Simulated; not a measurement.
# Cu: symmetry broken, then relaxed, part 2 of 2

The task, for Cu: disturb the structure and relax it again.

DFT PBEsol, scalar-relativistic, plane waves, PAW.

## 8. Relaxing from there

File input.yaml:

```yaml
crystal:
  lattice:
    - [-0.0174546997, 1.7158315732, 1.77986617]
    - [1.8815576287, -0.0274785703, 1.7898900406]
    - [1.8292728713, 1.6735706865, 0.024806187]
  atoms:
    - { symbol: Cu, position: [0.0, 0.0, 0.0] }
basis:
  ecutwfc: 420
kpoints:
  mp_grid: { grid: [16, 16, 16] }
hamiltonian:
  xc: pbesol
scf:
  occupations: { method: gaussian, width: 0.15 }
output:
  forces: true
  stress: true
  eigenvalues: true
relax:
  adjacent_minimum: "off"
  f_tol: 0.01
  max_steps: 80
  cell: { stress_tol: 0.1 }
```

Launch:

```console
$ dft run input.yaml --threads 1 --pin off --max-ram 2560MiB --backend cpu --events-out ev --progress --plain --runs-dir out
```

The log of the run:

```text
Warning: RAYON_NUM_THREADS=1 ignored (pool sized by the plan → 1); use --threads N
Engine: dft, x86_64-unknown-linux-gnu
Pseudopotentials: kind: paw
Pseudopotential: Cu, paw, valence charge 19, recommended cutoff 420 eV (normal), Cu.paw
Functional definition: PBEsol
  exchange = pbesol_x
  correlation = pbesol_c
Crystal: 1 atoms, lattice volume = 11.284 Å³
Basis set: ecut = 420 eV, 219 PW (Γ), exchange–correlation on 36×36×36 points (8 copies of the dense FFT grid, shifted against one another)
Bands: 14, of which v1, the nominal top of the filled ones, is band 10 counted from 1 (9 counted from 0)
Symmetry: 2 space group operations
Space group: P-1 (ITA 2), of the structure as read, at distance tolerance 2.2e-5 Å
k-points: 2052 of 4096
Non-local potential: Cu, projectors of the file, l = 0: 3, l = 1: 2, l = 2: 3, l = 3: 1
PAW form: soft (Blöchl's): semilocal exchange-correlation on the pseudo side does not see the compensation charge
PAW frozen core: Cu, regenerated for the run's functional, and the local potential with it (the file was generated under x = pbe(κ = 0.804, μ = 0.2195149727645171), c = pbe(β = 0.06672455060314922))
PAW one-centre angular grid: Cu, 590 points (default); XC on 64 Gauss nodes
Initial density: superposition of atomic densities (neutral atoms: chi_scale 0, normalization atom), corrected by the library's trained network
Initial wavefunctions: pseudopotential atomic-orbital guess
Functional: x = pbesol(κ = 0.804, μ = 0.12345679012345678), c = pbesol(β = 0.046)
SCF iter   1: F=—  HF=-6588.764852 eV  |F-HF|=—  |Δ(HF+E_count)|=         —  Δρ=2.05e-2  dr2=2.42e-2  ethr=1.77e-3  ⟨swp⟩=5.1  Hψ=143092  notcnv=0
preconditioner: auto → none  [metal: Δε(μ)=0.005 eV  Ē_g=17.502 eV  σ=0.150 eV  W_gap=0.02  n_scr=0 (ndim 8)  ℏωp=36.7 eV  f_vac=0.000  D(μ)=0.36/eV (n_scr^D=0)]
SCF iter   2: F=—  HF=-6588.759114 eV  |F-HF|=—  |Δ(HF+E_count)|=   5.74e-3  Δρ=9.82e-4  dr2=4.81e-5  ethr=1.27e-4  ⟨swp⟩=2.8  Hψ=57984  notcnv=0  defer=259
SCF iter   3: F=—  HF=-6588.759094 eV  |F-HF|=—  |Δ(HF+E_count)|=   2.03e-5  Δρ=9.48e-4  dr2=3.88e-5  ethr=2.53e-7  ⟨swp⟩=2.0  Hψ=47476  notcnv=0  defer=259
SCF iter   4: F=—  HF=-6588.759117 eV  |F-HF|=—  |Δ(HF+E_count)|=   2.34e-5  Δρ=6.76e-5  dr2=1.89e-7  ethr=2.04e-7  ⟨swp⟩=1.0  Hψ=27924  notcnv=0  defer=259
iter 5 did not close the SCF: its close was put off for the readings that it lacked (scf_convergence_deferred on its scf_iter line)
SCF iter   5: F=-6588.759117 eV  HF=-6588.759117 eV  |F-HF|=1.44e-10  |Δ(HF+E_count)|=   2.56e-7  Δρ=3.14e-6  dr2=4.67e-10  ethr=9.96e-10  ⟨swp⟩=2.3  Hψ=39293  notcnv=0  defer=259
SCF iter   6: F=-6588.759117 eV  HF=-6588.759117 eV  |F-HF|=0.00e0  |Δ(HF+E_count)|=  3.00e-10  Δρ=1.10e-7  dr2=5.39e-13  ethr=2.46e-12  ⟨swp⟩=2.5  Hψ=95346  notcnv=0
SCF 1 converged in 6 iterations: F = -6588.759117 eV  dr2 = 5.39e-13
relax step   1: F+E_penalty+E_count = -6588.75911681 eV  Δ(F+E_penalty+E_count) = +0.000e0 eV  max|allowed force component| = 0.000e0 eV/Å  Δτ_max = 0.0000 Å  P = +1.016 GPa  Ω = 11.284 Å³  (6 SCF iters, dr2 threshold 1.00e-7 eV, accepted)
Crystal: 1 atoms, lattice volume = 11.297 Å³
Basis set: ecut = 420 eV, 221 PW (Γ), exchange–correlation on 36×36×36 points (8 copies of the dense FFT grid, shifted against one another)
Initial density: handed on by an earlier stage of this run
Initial wavefunctions: those handed on with the density
iter 1 solved again at ethr=2.41e-7 eV; its pass at ethr=3.10e-3 eV (dr2=4.59e-5 eV) is discarded
SCF iter   1: F=—  HF=-6588.765489 eV  |F-HF|=—  |Δ(HF+E_count)|=         —  Δρ=1.17e-3  dr2=5.07e-5  ethr=2.41e-7  ⟨swp⟩=2.4  Hψ=212523  notcnv=0
preconditioner: auto → none  [metal: Δε(μ)=0.011 eV  Ē_g=17.575 eV  σ=0.150 eV  W_gap=0.04  n_scr=0 (ndim 8)  ℏωp=36.6 eV  f_vac=0.000  D(μ)=0.32/eV (n_scr^D=0)]
SCF iter   2: F=—  HF=-6588.765472 eV  |F-HF|=—  |Δ(HF+E_count)|=   1.64e-5  Δρ=4.68e-4  dr2=6.87e-6  ethr=2.41e-7  ⟨swp⟩=1.0  Hψ=28812  notcnv=0
SCF iter   3: F=—  HF=-6588.765471 eV  |F-HF|=—  |Δ(HF+E_count)|=   1.68e-6  Δρ=1.09e-4  dr2=6.63e-7  ethr=3.61e-8  ⟨swp⟩=2.2  Hψ=40409  notcnv=0
iter 4 did not close the SCF: its close was put off for the readings that it lacked (scf_convergence_deferred on its scf_iter line)
SCF iter   4: F=-6588.765470 eV  HF=-6588.765470 eV  |F-HF|=6.65e-9  |Δ(HF+E_count)|=   1.13e-7  Δρ=1.76e-5  dr2=1.37e-8  ethr=3.49e-9  ⟨swp⟩=2.2  Hψ=39988  notcnv=0
iter 5 did not close the SCF: its close was put off for the readings that it lacked (scf_convergence_deferred on its scf_iter line)
SCF iter   5: F=-6588.765470 eV  HF=-6588.765470 eV  |F-HF|=2.46e-11  |Δ(HF+E_count)|=   9.75e-9  Δρ=1.03e-6  dr2=4.62e-11  ethr=7.23e-11  ⟨swp⟩=2.5  Hψ=39816  notcnv=0
SCF iter   6: F=-6588.765470 eV  HF=-6588.765470 eV  |F-HF|=9.09e-13  |Δ(HF+E_count)|=  4.37e-11  Δρ=1.23e-7  dr2=4.05e-13  ethr=1.00e-12  ⟨swp⟩=1.3  Hψ=84266  notcnv=0
SCF 2 converged in 6 iterations: F = -6588.765470 eV  dr2 = 4.05e-13
relax step   2: F+E_penalty+E_count = -6588.76547044 eV  Δ(F+E_penalty+E_count) = -6.354e-3 eV  max|allowed force component| = 0.000e0 eV/Å  Δτ_max = 0.0000 Å  P = +0.634 GPa  Ω = 11.297 Å³  energy of the carried Pulay correction = -1.706e-5 eV  (6 SCF iters, dr2 threshold 1.00e-7 eV, accepted)
Crystal: 1 atoms, lattice volume = 11.207 Å³
Basis set: ecut = 420 eV, 213 PW (Γ), exchange–correlation on 36×36×36 points (8 copies of the dense FFT grid, shifted against one another)
iter 1 solved again at ethr=7.77e-6 eV; its pass at ethr=3.10e-3 eV (dr2=1.48e-3 eV) is discarded
SCF iter   1: F=—  HF=-6588.773701 eV  |F-HF|=—  |Δ(HF+E_count)|=         —  Δρ=5.07e-3  dr2=1.31e-3  ethr=7.77e-6  ⟨swp⟩=2.1  Hψ=220530  notcnv=0
preconditioner: auto → none  [metal: Δε(μ)=0.007 eV  Ē_g=17.633 eV  σ=0.150 eV  W_gap=0.03  n_scr=0 (ndim 8)  ℏωp=36.8 eV  f_vac=0.000  D(μ)=0.32/eV (n_scr^D=0)]
SCF iter   2: F=—  HF=-6588.773369 eV  |F-HF|=—  |Δ(HF+E_count)|=   3.33e-4  Δρ=1.58e-3  dr2=8.37e-5  ethr=6.90e-6  ⟨swp⟩=2.1  Hψ=39634  notcnv=0
SCF iter   3: F=—  HF=-6588.773339 eV  |F-HF|=—  |Δ(HF+E_count)|=   2.95e-5  Δρ=4.96e-4  dr2=1.17e-5  ethr=4.41e-7  ⟨swp⟩=2.1  Hψ=39665  notcnv=0
SCF iter   4: F=—  HF=-6588.773339 eV  |F-HF|=—  |Δ(HF+E_count)|=   4.57e-8  Δρ=5.89e-5  dr2=1.19e-7  ethr=6.18e-8  ⟨swp⟩=2.5  Hψ=43670  notcnv=0
iter 5 did not close the SCF: its close was put off for the readings that it lacked (scf_convergence_deferred on its scf_iter line)
SCF iter   5: F=-6588.773339 eV  HF=-6588.773339 eV  |F-HF|=3.64e-12  |Δ(HF+E_count)|=   2.07e-7  Δρ=4.17e-6  dr2=5.34e-10  ethr=6.29e-10  ⟨swp⟩=2.1  Hψ=45666  notcnv=0
SCF iter   6: F=-6588.773339 eV  HF=-6588.773339 eV  |F-HF|=6.37e-12  |Δ(HF+E_count)|=  1.85e-10  Δρ=2.97e-7  dr2=5.77e-12  ethr=2.81e-12  ⟨swp⟩=1.9  Hψ=93201  notcnv=0
SCF 3 converged in 6 iterations: F = -6588.773339 eV  dr2 = 5.77e-12
relax step   3: F+E_penalty+E_count = -6588.77333936 eV  Δ(F+E_penalty+E_count) = -7.869e-3 eV  max|allowed force component| = 0.000e0 eV/Å  Δτ_max = 0.0000 Å  P = +1.760 GPa  Ω = 11.207 Å³  energy of the carried Pulay correction = +2.830e-5 eV  (6 SCF iters, dr2 threshold 1.00e-7 eV, accepted)
Crystal: 1 atoms, lattice volume = 11.312 Å³
Basis set: ecut = 420 eV, 229 PW (Γ), exchange–correlation on 36×36×36 points (8 copies of the dense FFT grid, shifted against one another)
iter 1 solved again at ethr=4.86e-6 eV; its pass at ethr=3.10e-3 eV (dr2=9.24e-4 eV) is discarded
SCF iter   1: F=—  HF=-6588.774662 eV  |F-HF|=—  |Δ(HF+E_count)|=         —  Δρ=3.73e-3  dr2=9.72e-4  ethr=4.86e-6  ⟨swp⟩=2.1  Hψ=210347  notcnv=0
preconditioner: auto → none  [metal: Δε(μ)=0.072 eV  Ē_g=17.561 eV  σ=0.150 eV  W_gap=0.26  n_scr=0 (ndim 8)  ℏωp=36.6 eV  f_vac=0.000  D(μ)=0.31/eV (n_scr^D=0)]
SCF iter   2: F=—  HF=-6588.774457 eV  |F-HF|=—  |Δ(HF+E_count)|=   2.05e-4  Δρ=4.91e-4  dr2=1.05e-5  ethr=4.86e-6  ⟨swp⟩=2.3  Hψ=40287  notcnv=0
SCF iter   3: F=—  HF=-6588.774444 eV  |F-HF|=—  |Δ(HF+E_count)|=   1.23e-5  Δρ=2.51e-4  dr2=4.36e-6  ethr=5.52e-8  ⟨swp⟩=2.4  Hψ=44091  notcnv=0
SCF iter   4: F=—  HF=-6588.774443 eV  |F-HF|=—  |Δ(HF+E_count)|=   1.02e-6  Δρ=2.55e-5  dr2=1.65e-8  ethr=2.29e-8  ⟨swp⟩=2.0  Hψ=39151  notcnv=0
iter 5 did not close the SCF: its close was put off for the readings that it lacked (scf_convergence_deferred on its scf_iter line)
SCF iter   5: F=-6588.774443 eV  HF=-6588.774443 eV  |F-HF|=4.07e-9  |Δ(HF+E_count)|=   8.00e-8  Δρ=6.70e-6  dr2=2.08e-9  ethr=8.67e-11  ⟨swp⟩=2.0  Hψ=48364  notcnv=0
SCF iter   6: F=-6588.774443 eV  HF=-6588.774443 eV  |F-HF|=1.82e-12  |Δ(HF+E_count)|=  9.67e-10  Δρ=4.03e-7  dr2=5.17e-12  ethr=1.10e-11  ⟨swp⟩=2.1  Hψ=96902  notcnv=0
SCF 4 converged in 6 iterations: F = -6588.774443 eV  dr2 = 5.17e-12
relax step   4: F+E_penalty+E_count = -6588.77444341 eV  Δ(F+E_penalty+E_count) = -1.104e-3 eV  max|allowed force component| = 0.000e0 eV/Å  Δτ_max = 0.0000 Å  P = +0.129 GPa  Ω = 11.312 Å³  energy of the carried Pulay correction = -4.897e-5 eV  (6 SCF iters, dr2 threshold 1.00e-7 eV, accepted)
Crystal: 1 atoms, lattice volume = 11.320 Å³
iter 1 solved again at ethr=3.66e-8 eV; its pass at ethr=3.10e-3 eV (dr2=6.95e-6 eV) is discarded
SCF iter   1: F=—  HF=-6588.774443 eV  |F-HF|=—  |Δ(HF+E_count)|=         —  Δρ=2.97e-4  dr2=6.34e-6  ethr=3.66e-8  ⟨swp⟩=2.0  Hψ=183394  notcnv=0
preconditioner: auto → none  [metal: Δε(μ)=0.074 eV  Ē_g=17.533 eV  σ=0.150 eV  W_gap=0.27  n_scr=0 (ndim 8)  ℏωp=36.6 eV  f_vac=0.000  D(μ)=0.31/eV (n_scr^D=0)]
SCF iter   2: F=—  HF=-6588.774441 eV  |F-HF|=—  |Δ(HF+E_count)|=   1.83e-6  Δρ=2.57e-5  dr2=4.13e-8  ethr=3.34e-8  ⟨swp⟩=2.1  Hψ=39630  notcnv=0
iter 3 did not close the SCF: its close was put off for the readings that it lacked (scf_convergence_deferred on its scf_iter line)
SCF iter   3: F=-6588.774441 eV  HF=-6588.774441 eV  |F-HF|=1.41e-8  |Δ(HF+E_count)|=   5.31e-8  Δρ=1.56e-5  dr2=2.15e-8  ethr=2.17e-10  ⟨swp⟩=2.1  Hψ=45260  notcnv=0
iter 4 did not close the SCF: its close was put off for the readings that it lacked (scf_convergence_deferred on its scf_iter line)
SCF iter   4: F=-6588.774441 eV  HF=-6588.774441 eV  |F-HF|=2.33e-10  |Δ(HF+E_count)|=   5.78e-9  Δρ=1.82e-6  dr2=8.59e-11  ethr=1.13e-10  ⟨swp⟩=2.0  Hψ=38964  notcnv=0
iter 5 did not close the SCF: its close was put off for the readings that it lacked (scf_convergence_deferred on its scf_iter line)
SCF iter   5: F=-6588.774441 eV  HF=-6588.774441 eV  |F-HF|=9.09e-12  |Δ(HF+E_count)|=  4.23e-10  Δρ=4.01e-7  dr2=8.18e-12  ethr=1.00e-12  ⟨swp⟩=2.0  Hψ=48267  notcnv=0
SCF iter   6: F=-6588.774441 eV  HF=-6588.774441 eV  |F-HF|=2.73e-12  |Δ(HF+E_count)|=  1.82e-12  Δρ=5.24e-8  dr2=1.14e-13  ethr=1.00e-12  ⟨swp⟩=1.6  Hψ=70535  notcnv=0
SCF 5 converged in 6 iterations: F = -6588.774441 eV  dr2 = 1.14e-13
relax step   5: F+E_penalty+E_count = -6588.77444108 eV  Δ(F+E_penalty+E_count) = +2.325e-6 eV  max|allowed force component| = 0.000e0 eV/Å  Δτ_max = 0.0000 Å  P = +0.003 GPa  Ω = 11.320 Å³  energy of the carried Pulay correction = -5.533e-5 eV  (6 SCF iters, dr2 threshold 6.39e-8 eV, accepted)
Initial wavefunctions: pseudopotential atomic-orbital guess (no wavefunctions were taken with the density)
iter 1 solved again at ethr=2.35e-8 eV; its pass at ethr=3.10e-3 eV (dr2=4.47e-6 eV) is discarded
SCF iter   1: F=—  HF=-6588.774369 eV  |F-HF|=—  |Δ(HF+E_count)|=         —  Δρ=1.31e-3  dr2=4.48e-6  ethr=2.35e-8  ⟨swp⟩=3.0  Hψ=224096  notcnv=0
preconditioner: auto → none  [metal: Δε(μ)=0.074 eV  Ē_g=17.531 eV  σ=0.150 eV  W_gap=0.27  n_scr=0 (ndim 8)  ℏωp=36.6 eV  f_vac=0.000  D(μ)=0.31/eV (n_scr^D=0)]
SCF iter   2: F=—  HF=-6588.774432 eV  |F-HF|=—  |Δ(HF+E_count)|=   6.34e-5  Δρ=6.60e-4  dr2=1.27e-6  ethr=2.35e-8  ⟨swp⟩=1.0  Hψ=28728  notcnv=0
SCF iter   3: F=—  HF=-6588.774451 eV  |F-HF|=—  |Δ(HF+E_count)|=   1.86e-5  Δρ=5.90e-5  dr2=1.54e-7  ethr=6.70e-9  ⟨swp⟩=1.0  Hψ=28841  notcnv=0
SCF iter   4: F=—  HF=-6588.774451 eV  |F-HF|=—  |Δ(HF+E_count)|=  6.09e-10  Δρ=9.69e-6  dr2=8.46e-10  ethr=8.09e-10  ⟨swp⟩=2.2  Hψ=39891  notcnv=0
iter 5 did not close the SCF: its close was put off for the readings that it lacked (scf_convergence_deferred on its scf_iter line)
SCF iter   5: F=-6588.774451 eV  HF=-6588.774451 eV  |F-HF|=1.00e-11  |Δ(HF+E_count)|=   3.97e-9  Δρ=4.28e-7  dr2=1.14e-11  ethr=4.46e-12  ⟨swp⟩=2.0  Hψ=39290  notcnv=0
SCF iter   6: F=-6588.774451 eV  HF=-6588.774451 eV  |F-HF|=9.09e-13  |Δ(HF+E_count)|=  1.82e-12  Δρ=5.34e-8  dr2=1.31e-13  ethr=1.00e-12  ⟨swp⟩=2.5  Hψ=89206  notcnv=0
SCF 6 converged in 6 iterations: F = -6588.774451 eV  dr2 = 1.31e-13
relax step   6: F+E_penalty+E_count = -6588.77445057 eV  Δ(F+E_penalty+E_count) = -9.492e-6 eV  max|allowed force component| = 0.000e0 eV/Å  Δτ_max = 0.0000 Å  P = +0.022 GPa  Ω = 11.320 Å³  stress off target by 4.50e-2 GPa  SCF on the basis re-selected at this cell (its energy is not comparable with the rows above)  (6 SCF iters)
basis re-selected at this cell: Δ(F+E_penalty+E_count) = -9.492e-6 eV, ΔP = +0.019 GPa vs the last step (what re-selecting the basis moved, of the pressure what is left beyond the Pulay correction that the steps carried, after the strain that the cell walked since its last selection, with what the two solves' SCF thresholds leave and, on support functions, any second-order correction that the steps lacked; it is no measure of the basis error at this ecutwfc). This SCF's stress stands 4.50e-2 GPa from its target on what of the cell is left free (relax.cell.stress_tol is 1.00e-1 GPa) and its largest allowed force component is 0.00e0 eV/Å (relax.f_tol is 1.00e-2 eV/Å): within both
SCF converged after 6 iterations
Free energy (F): -6588.774451 eV
Harris-Foulkes:  -6588.774451 eV  (|F-HF|=9.09e-13)
Internal energy: -6588.770916 eV  (E = F + TS)
E sigma→0 (E₀):  -6588.772683 eV
Entropy (-TS):   -0.003535 eV (-3.535 meV/atom)
Fermi energy:    17.491658 eV
--- Per-component energies (eV) ---
  E_band       = -345.708094
  E_kinetic    = 300.647570
  E_local      = -3971.136133  (includes V_loc(G=0)·N_el)
  E_nonlocal   = 391.073242
  E_hartree    = 1749.019945
  E_xc         = -89.400260
  E_vxc        = -115.887924  (∫ρ·V_xc dr)
  E_paw        = -1625.808994  (= ΣΔE_a)
  E_vpaw       = -448.444976  (= ΣTr[D̂ρ^β])
  E_aug_tail   = 0.000219  (compensation charges beyond the density's cutoff)
  E_ewald      = -3343.372707
  E_core_change = 0.206202  (= ΣΔE_core)
  E_smearing   = -0.003535  (= −TS)
  E_closure    = -0.000000  (closes the sum)
  Σ components = -6588.774451   (vs F -6588.774451, Δ=0.00e0)
--- Forces (eV/Å), atoms counted from 1 ---
  atom   1  Cu     0.00000000     0.00000000     0.00000000
  max |Σ_I F_I| component: 0.00e0 eV/Å
--- Stress (GPa, compression-positive) ---
        0.021418      -0.004162       0.004400
       -0.004162       0.043954      -0.003115
        0.004400      -0.003115       0.000701
  P = ⅓ Tr σ = 0.0220 GPa (0.220 kbar)
--- Band table (eV; the first three rows and the last of 2052) ---
  k-point 0: bands = ["-94.8404", "-52.2920", "-52.2920", "-52.2920", "7.7377", "14.3788", "14.3804", "14.3821", "15.2801", "15.2830", "40.4427", "43.2551", "43.2567", "43.2596"]
  k-point 1: bands = ["-94.8398", "-52.2969", "-52.2927", "-52.2927", "7.8847", "14.3472", "14.4087", "14.4106", "15.2685", "15.2713", "39.6103", "41.6920", "42.8057", "42.8089"]
  k-point 2: bands = ["-94.8379", "-52.3108", "-52.2948", "-52.2948", "8.3189", "14.2595", "14.4808", "14.4827", "15.2482", "15.2507", "36.7077", "41.1276", "42.0400", "42.0440"]
  k-point 2051: bands = ["-94.8234", "-52.4205", "-52.3112", "-52.3111", "12.1641", "14.3445", "14.3479", "15.8949", "15.8959", "16.3014", "21.4709", "38.9039", "40.0509", "40.0703"]
--- Relaxed structure (5 steps of the walk, 5 accepted, 1 SCFs on fresh bases) ---
  F+E_penalty+E_count = -6588.77445057 eV   max|allowed force component| = 0.000e0 eV/Å   (the final SCF, on the basis selected at the relaxed cell)
  cell:  # Å, volume = 11.3201 Å³
    - [-1.0724276036162828e-5, 1.781594869107422, 1.7827125445982421]
    - [1.7821131999677224, 7.54117943176924e-5, 1.7826398865865076]
    - [1.782188308367014, 1.781614756366889, -8.79686567562682e-6]
  atoms:
    - { symbol: Cu, position: [0.0, 0.0, 0.0] }
```

It took 88 s on 1 thread of Intel Xeon Platinum 8559C (Emerald Rapids), shared host; peak memory 0.73 GiB.

The steps of the relaxation:

| step | energy from step 1 (eV/cell) | largest force component (eV/Å) | pressure (GPa) | volume (Å³) |
| --- | --- | --- | --- | --- |
| 1 | 0.0000 | 0.0000 | 1.02 | 11.28 |
| 2 | -0.0064 | 0.0000 | 0.63 | 11.30 |
| 3 | -0.0142 | 0.0000 | 1.76 | 11.21 |
| 4 | -0.0153 | 0.0000 | 0.13 | 11.31 |
| 5 | -0.0153 | 0.0000 | 0.00 | 11.32 |
| 6 | -0.0153 | 0.0000 | 0.02 | 11.32 |

Step 1 is the start. Step 6 repeats the geometry before it on a plane-wave basis chosen anew for that cell, so its energy need not be comparable with the rows above.

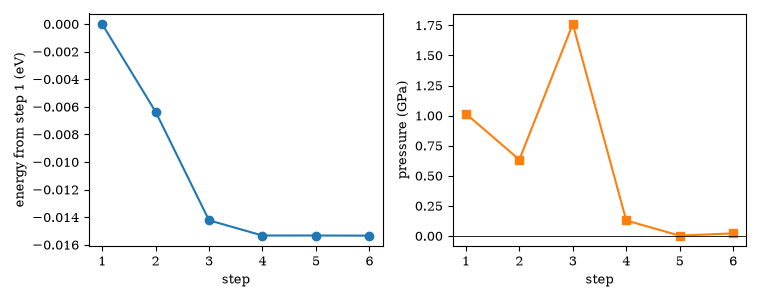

Energy and pressure along the relaxation.

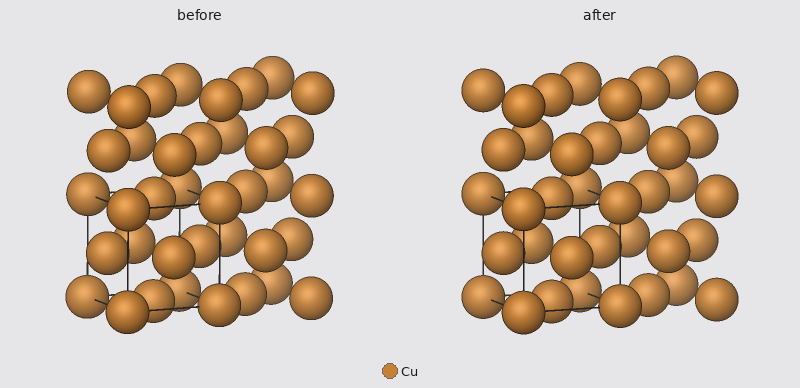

Before and after, at one scale.

|  | before | after | change |
| --- | --- | --- | --- |
| a (Å) | 2.472 | 2.520 | +1.9 % |
| b (Å) | 2.597 | 2.521 | -2.9 % |
| c (Å) | 2.479 | 2.520 | +1.6 % |
| α (°) | 57.71 | 60.00 | +4.0 % |
| β (°) | 61.94 | 60.02 | -3.1 % |
| γ (°) | 61.07 | 59.98 | -1.8 % |
| volume (Å³/atom) | 11.28 | 11.32 | +0.3 % |
| shortest distance (Å) | 2.452 | 2.520 | +2.8 % |
| space group (0.01 Å) | P-1 | Fm-3m | changed |

## 9. What came out

What follows sums up all 2 parts. Changes of volume or cell count from the first structure of part 1.

```
                                                                         quantity                                      value
                  cost of the disturbance (symmetry broken, then relaxed, step 3)                             240.7 meV/atom
end of the relaxation, from the reference (symmetry broken, then relaxed, step 3)                            +240.7 meV/atom
                        final space group (symmetry broken, then relaxed, step 3)    P-1 (tolerance 0.05 Å; reference Fm-3m)
                  cost of the disturbance (symmetry broken, then relaxed, step 6)                              15.3 meV/atom
end of the relaxation, from the reference (symmetry broken, then relaxed, step 6)                              -0.0 meV/atom
                        final space group (symmetry broken, then relaxed, step 6)  Fm-3m (tolerance 0.05 Å; reference Fm-3m)
                            volume change (symmetry broken, then relaxed, step 6)                                    +0.08 %
```

Symmetry broken, then relaxed, step 3: it ends 240.7 meV/atom above the reference, since the strained cell was held fixed. Symmetry broken, then relaxed, step 6: it comes back to the reference (within 1.5 meV/atom), so the structure resists this disturbance.
